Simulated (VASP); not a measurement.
**Single-point calculation of Ga₂O₃ (part 1 of 2)**

The run: single-point calculation of Ga₂O₃ (C2/m, 10 atoms in the cell). Method and program: Kohn-Sham DFT of a periodic cell, PBE, VASP PAW PBE potentials, recommended, no spin polarisation (VASP 6.6.1).

The structure derives from an entry of the Crystallography Open Database. It belongs to a series of runs on one base structure; here: grid = ENCUT=340 k=5x5x3 ISMEAR=0 SIGMA=0.05 PREC=Accurate EDIFF=1e-07 LREAL=False ADDGRID=False LASPH=True.

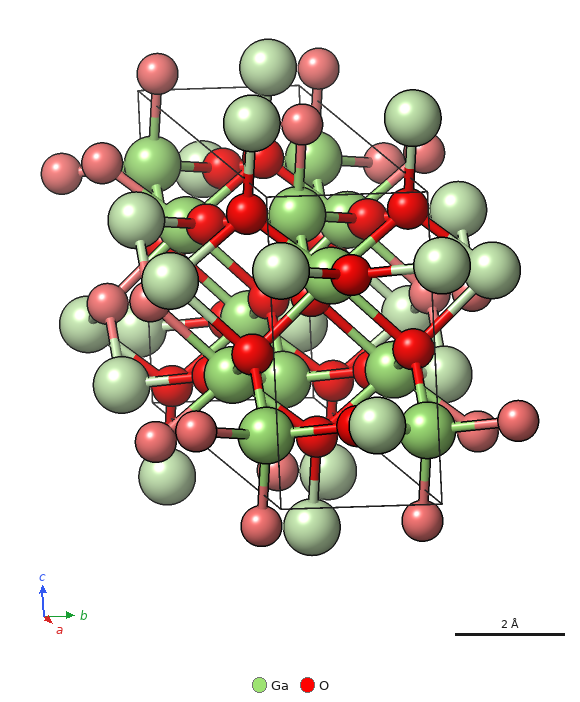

Fig. 1: The structure as given in the input (ball-and-stick view of the cell 2 times as large as that of the calculation, set on its symmetry axes, seen slightly off an axis; neighbours outside the cell are drawn fainter).

### INCAR
```
PREC = Accurate
ENCUT = 340
EDIFF = 1E-7
ISMEAR = 0
SIGMA = 0.05
LREAL = F
LASPH = T
NELM = 100
ALGO = Normal
ISIF = 2
LWAVE = F
LCHARG = F
GGA = PE
ADDGRID = F
```

### KPOINTS
```
Automatic mesh
0
Gamma
  5 5 3
```

### POSCAR
```
Ga2O3
1.0
    6.1070000000     -1.5185500000      0.0000000000
    6.1070000000      1.5185500000      0.0000000000
   -1.3859888959      0.0000000000      5.6300087380
Ga O
4 6
Direct
    0.3413400000      0.3413400000      0.6859800000
    0.6586600000      0.6586600000      0.3140200000
    0.9095000000      0.9095000000      0.2054000000
    0.0905000000      0.0905000000      0.7946000000
    0.5041000000      0.5041000000      0.7434000000
    0.4959000000      0.4959000000      0.2566000000
    0.8267000000      0.8267000000      0.4368000000
    0.1733000000      0.1733000000      0.5632000000
    0.8355000000      0.8355000000      0.8902000000
    0.1645000000      0.1645000000      0.1098000000
```

Machine: 1 thread of AMD EPYC (Zen 5), 64 GiB of memory available, shared host.

Command:
```bash
cat potpaw_PBE.64/Ga_d/POTCAR potpaw_PBE.64/O/POTCAR > POTCAR
mpirun -np 1 vasp_std > vasp.out
```

### OSZICAR
```
N       E                     dE             d eps       ncg     rms          rms(c)
DAV:   1     0.101616868884E+04    0.10162E+04   -0.31803E+04  2836   0.243E+03
DAV:   2     0.123824652313E+03   -0.89234E+03   -0.85902E+03  2816   0.656E+02
DAV:   3    -0.545017413707E+02   -0.17833E+03   -0.17486E+03  2800   0.219E+02
DAV:   4    -0.680716281255E+02   -0.13570E+02   -0.13470E+02  3392   0.662E+01
DAV:   5    -0.683371694421E+02   -0.26554E+00   -0.26493E+00  2960   0.946E+00    0.165E+01
DAV:   6    -0.598826358639E+02    0.84545E+01   -0.29729E+01  4752   0.607E+01    0.521E+00
DAV:   7    -0.599696605928E+02   -0.87025E-01   -0.29004E+00  2748   0.894E+00    0.358E+00
DAV:   8    -0.599313557495E+02    0.38305E-01   -0.47042E-01  3764   0.654E+00    0.107E+00
DAV:   9    -0.599049929070E+02    0.26363E-01   -0.12274E-01  3892   0.450E+00    0.209E-01
DAV:  10    -0.599062667448E+02   -0.12738E-02   -0.16357E-02  3624   0.130E+00    0.136E-01
DAV:  11    -0.599066436184E+02   -0.37687E-03   -0.27207E-03  2820   0.734E-01    0.785E-02
DAV:  12    -0.599067130138E+02   -0.69395E-04   -0.10179E-03  3880   0.483E-01    0.216E-02
DAV:  13    -0.599067258066E+02   -0.12793E-04   -0.16805E-04  3932   0.124E-01    0.139E-02
DAV:  14    -0.599067271792E+02   -0.13726E-05   -0.67651E-05  3488   0.684E-02    0.787E-03
DAV:  15    -0.599067264446E+02    0.73462E-06   -0.69175E-06  3728   0.313E-02    0.283E-03
DAV:  16    -0.599067263938E+02    0.50810E-07   -0.20002E-06  3016   0.125E-02    0.116E-03
DAV:  17    -0.599067262335E+02    0.16028E-06   -0.20347E-07  1868   0.627E-03    0.574E-04
DAV:  18    -0.599067262119E+02    0.21641E-07   -0.75528E-08  1444   0.398E-03
   1 F= -.59906726E+02 E0= -.59906726E+02  d E =-.683993E-13
```

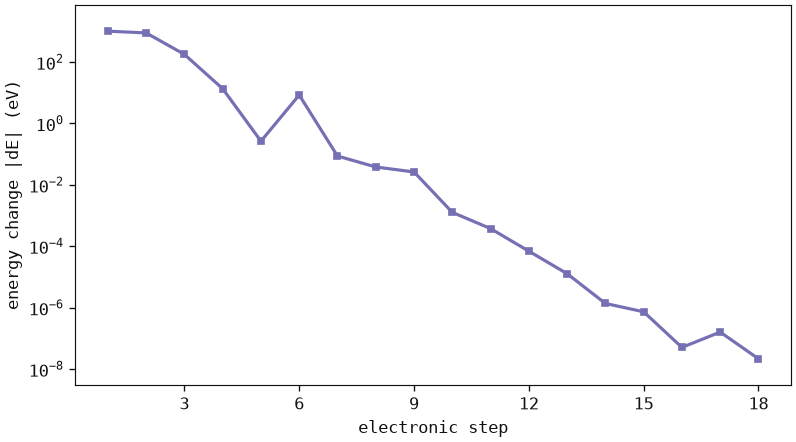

Fig. 2: Convergence of the self-consistent field: energy change |dE| against the electronic step. It takes 18 electronic steps. The density is held fixed in the first few steps, and dE rises again when its update begins.

### Parts of OUTCAR
```
PREC = Accurate
   ENCUT = 340
   EDIFF = 1E-7
   ISMEAR = 0
   LREAL = F
   LASPH = T
   NELM = 100
   ISIF = 2
   GGA = PE

 Found     24 irreducible k-points:

 Following reciprocal coordinates:
            Coordinates               Weight
  0.000000  0.000000  0.000000      1.000000
  0.200000 -0.000000 -0.000000      4.000000
  0.400000 -0.000000 -0.000000      4.000000
  0.200000  0.200000 -0.000000      2.000000
  0.400000  0.200000 -0.000000      4.000000
 -0.400000  0.200000  0.000000      4.000000
   k-points           NKPTS =     24   k-points in BZ     NKDIM =     24   number of bands    NBANDS=     52
   number of dos      NEDOS =    301   number of ions     NIONS =     10
   total plane-waves  NPLWV =  57600
   dimension x,y,z NGX =    40 NGY =   40 NGZ =   36
   dimension x,y,z NGXF=    80 NGYF=   80 NGZF=   72
   ions per type =               4   6
   NGX,Y,Z   is equivalent  to a cutoff of  10.57, 10.57, 10.32 a.u.
   NGXF,Y,Z  is equivalent  to a cutoff of  21.13, 21.13, 20.64 a.u.
 SYSTEM =  unknown system
   PREC   = accura    normal or accurate (medium, high low for compatibility)
   ISTART =      0    job   : 0-new  1-cont  2-samecut
   ICHARG =      2    charge: 1-file 2-atom 10-const
   ISPIN  =      1    spin polarized calculation?
   LNONCOLLINEAR =      F non collinear calculations
   LSORBIT =      F    spin-orbit coupling
   LASPH  =      T    aspherical Exc in radial PAW
   ENCUT  =  340.0 eV  24.99 Ry    5.00 a.u.   9.46  9.46  8.72*2*pi/ulx,y,z
   NELM   =    100;   NELMIN=  2; NELMDL= -5     # of ELM steps
   EDIFF  = 0.1E-06   stopping-criterion for ELM
   LREAL  =      F    real-space projection
   EDIFFG = 0.1E-05   stopping-criterion for IOM
   NSW    =      0    number of steps for IOM
   IBRION =     -1    ionic relax: 0-MD 1-quasi-New 2-CG
   NFREE  =      0    steps in history (QN), initial steepest desc. (CG)
   ISIF   =      2    stress and relaxation
   ISYM   =      2    0-nonsym 1-usesym 2-fastsym
   POTIM  = 0.5000    time-step for ionic-motion
   TEBEG  =    0.0;   TEEND  =   0.0 temperature during run
   PSTRESS=    0.0 pullay stress
   NELECT =      88.0000    total number of electrons
   NUPDOWN=      -1.0000    fix difference up-down
   EMIN   =  10.00;   EMAX   =-10.00  energy-range for DOS
   EFERMI =   0.00;   METHOD = LEGACY
   ISMEAR =     0;   SIGMA  =   0.05  broadening in eV -4-tet -1-fermi 0-gaus
   EFERMI_NEDOS =   21; number of points for ismear=-14 and -15
   IALGO  =     38    algorithm
   IMIX   =      4    mixing-type and parameters
     AMIX     =   0.40;   BMIX     =  1.00
     AMIX_MAG =   1.60;   BMIX_MAG =  1.00
  volume/ion in A,a.u.               =      10.44        70.47
  Fermi-wavevector in a.u.,A,eV,Ry     =   1.546335  2.922150 32.533613  2.391153
  Thomas-Fermi vector in A             =   2.651586
   LORBIT       =      0    0 simple, 1 ext, 2 COOP (PROOUT), +10 PAW based schemes
   GGA     = PE    functional components
   LHFCALC =     F    Hartree Fock is set to
   AEXX    =    0.0000 exact exchange contribution
   IVDW    =     0    specifies the selected vdW correction
   LEPSILON=     F    determine dielectric tensor
   LRPA    =     F    only Hartree local field effects (RPA)
 non-spin polarized calculation
 Gauss-broadening in eV      SIGMA  =   0.05
  energy-cutoff  :      340.00
  volume of cell :      104.42
 maximum number of plane-waves:      1511
 NGX is ok and might be reduce to    40
   NGX = 19   NGY = 19   NGZ = 17

 number of electron      88.0000001 magnetization

 Free energy of the ion-electron system (eV)
  ---------------------------------------------------
  ext. energy  EPLUGINS =         0.00000000
  ---------------------------------------------------
  free energy    TOTEN  =       -59.90672621 eV

  energy without entropy =      -59.90672621  energy(sigma->0) =      -59.90672621

 E-fermi :   4.0884     XC(G=0): -11.6364     alpha+bet :-12.7042

 val. band max:        3.8459813799   @ k =   0.0000   0.0000   0.0000
 cond. band min:       6.2837550604   @ k =   0.0000   0.0000   0.0000
 fundamental gap:      2.4377736805
 Fermi energy:         4.0883779557

 k-point     1 :       0.0000    0.0000    0.0000
  band No.  band energies     occupation
      1     -15.1093      2.00000
      2     -13.9445      2.00000
      3     -13.9105      2.00000
      4     -13.7902      2.00000
      5     -13.3208      2.00000
      6     -13.3035      2.00000
      7      -8.9385      2.00000
      8      -8.9085      2.00000
      9      -8.9032      2.00000
     10      -8.8500      2.00000
     11      -8.7198      2.00000
     12      -8.7107      2.00000
     13      -8.7038      2.00000
     14      -8.6930      2.00000
     15      -8.6405      2.00000
     16      -8.5046      2.00000
     17      -8.4963      2.00000
     18      -8.4892      2.00000
     19      -8.4635      2.00000
     20      -8.4526      2.00000
     21      -8.4302      2.00000
     22      -8.4176      2.00000
     23      -8.3593      2.00000
     24      -8.2860      2.00000
     25      -8.1361      2.00000
     26      -8.0963      2.00000
     27      -3.1447      2.00000
     28      -2.0572      2.00000
     29      -0.8830      2.00000
     30      -0.3053      2.00000
     31       0.3397      2.00000
     32       1.1870      2.00000
     33       1.2738      2.00000
     34       1.6578      2.00000
     35       1.8878      2.00000
     36       1.9647      2.00000
     37       2.2372      2.00000
     38       2.2785      2.00000
     39       2.8963      2.00000
     40       3.1910      2.00000
     41       3.1998      2.00000
     42       3.4046      2.00000
     43       3.5724      2.00000
     44       3.8460      2.00000
     45       6.2838      0.00000
     46       9.6226      0.00000
     47      10.6597      0.00000
     48      10.6848      0.00000
     49      11.7104      0.00000
     50      12.6688      0.00000
     51      13.3445      0.00000
     52      13.4009      0.00000

 k-point     2 :       0.2000   -0.0000   -0.0000
  band No.  band energies     occupation
      1     -14.8095      2.00000
      2     -13.8927      2.00000
      3     -13.8317      2.00000
      4     -13.6299      2.00000
      5     -13.3255      2.00000
      6     -13.3032      2.00000
      7      -8.8933      2.00000
      8      -8.8836      2.00000
      9      -8.8168      2.00000
     10      -8.7752      2.00000
     11      -8.7689      2.00000
     12      -8.7512      2.00000
     13      -8.6440      2.00000
     14      -8.6258      2.00000
     15      -8.6123      2.00000
     16      -8.5953      2.00000
     17      -8.5643      2.00000
     18      -8.4902      2.00000
     19      -8.4680      2.00000
     20      -8.4251      2.00000
     21      -8.4084      2.00000
     22      -8.3020      2.00000
     23      -8.2363      2.00000
     24      -8.1344      2.00000
     25      -8.1138      2.00000
     26      -7.8952      2.00000
     27      -2.9708      2.00000
     28      -2.0714      2.00000
     29      -1.6643      2.00000
     30      -0.6847      2.00000
     31       0.2010      2.00000
     32       0.7210      2.00000
     33       0.8470      2.00000
     34       1.1275      2.00000
     35       1.2981      2.00000
     36       1.8316      2.00000
     37       1.9480      2.00000
     38       1.9830      2.00000
     39       2.3214      2.00000
     40       2.7258      2.00000
     41       2.8652      2.00000
     42       3.1959      2.00000
     43       3.4104      2.00000
     44       3.8332      2.00000
     45       8.0215      0.00000
     46      10.1392      0.00000
     47      10.9651      0.00000
     48      11.8057      0.00000
     49      12.3437      0.00000
     50      12.8838      0.00000
     51      13.5478      0.00000
     52      14.2160      0.00000
```
